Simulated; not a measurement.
# Phonons of HfC

HfC in the cubic space group Fm3̄m, with a = 4.652 Å. The plot shows phonons computed with PBE by linear response on a 4 × 4 × 4 mesh of wavevectors (a plane-wave cutoff of 420 eV and 12 × 12 × 12 k-points), at the computed lattice constants. The density of states is smoothed a little. Dots mark the points of the path between which the lines are smooth curves.

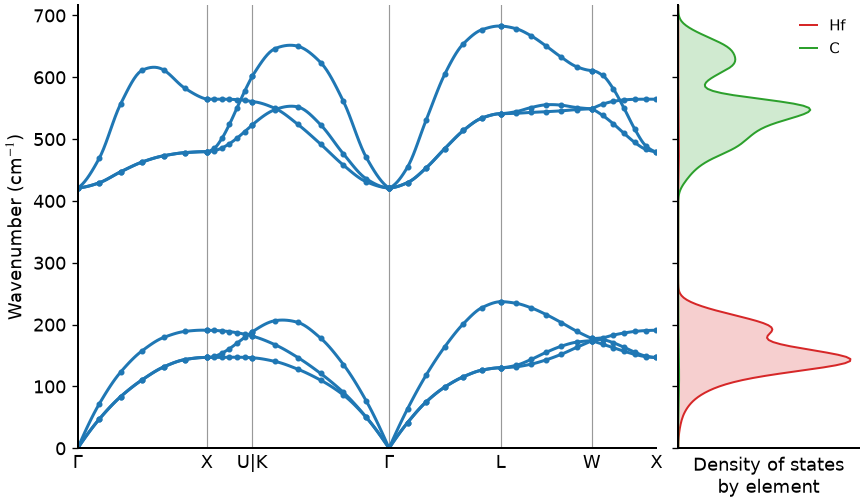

## Exercises

1. What is the widest gap in the spectrum on these lines?
2. How many atoms does the primitive cell hold, judging by the number of branches?
3. What is the highest frequency on the path, in cm⁻¹ and in meV?
4. Which of the acoustic branches coincide along a line from Γ?

## Answers

1. It runs from 237 to 421 cm⁻¹, with three branches below it.
2. Two: there are 6 branches, three for each atom.
3. 683 cm⁻¹, which is 84.6 meV.
4. Along Γ–X, for example, the two lowest branches coincide: they are the transverse acoustic pair, which reaches 147 cm⁻¹ at X.

Hf has most of the kinetic energy under the gap (nearly 100 %), C over it (nearly 100 %).

The run (DFPT phonons and electron-phonon coupling, PBE, HfC, 2 atoms, k-mesh 12×12×12, cutoff 420 eV, q-mesh 4×4×4, dense mesh 20×20×20) took 20 s on 1 × NVIDIA GB200 (shared by up to 2 runs) with 16 threads of Arm Neoverse V2, shared host.
